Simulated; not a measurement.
# Energy loss in InP

InP (space group F4̄3m, No. 216), a = 5.861 Å. The program computed the response with LDA, from independent transitions between the bands, on a mesh of 10 × 10 × 10 k-points, with Gaussian lines of 0.17 eV full width, widened afterwards by a Gaussian of 0.60 eV.

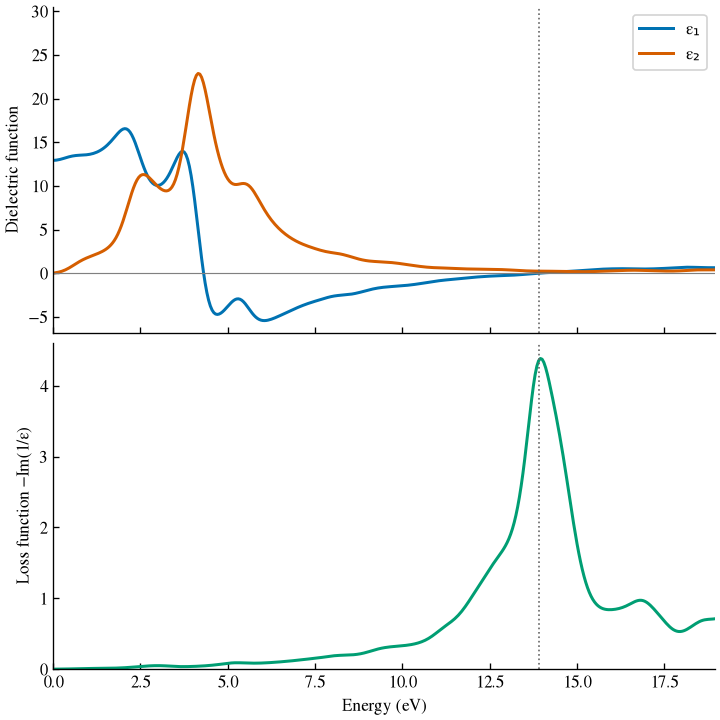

Of all losses up to 19 eV, where the spectrum ends, a fast electron suffers those of about 14.0 eV most readily: there the loss function peaks. Close by, at 13.9 eV (dotted), ε₁ rises through zero while ε₂ has fallen to 0.23: the mark of a plasmon. A smaller peak lies at 16.8 eV.

All this is for vanishing momentum transfer. Local fields are left out. Spin–orbit coupling, sizeable for In, isn't included.

Cost of the run (SCF and optical response, LDA, InP, 2 atoms, k-mesh 7×7×7, cutoff 420 eV, dense mesh 10×10×10): 6.9 s of wall time on 4 threads of Arm Neoverse V2, shared host.
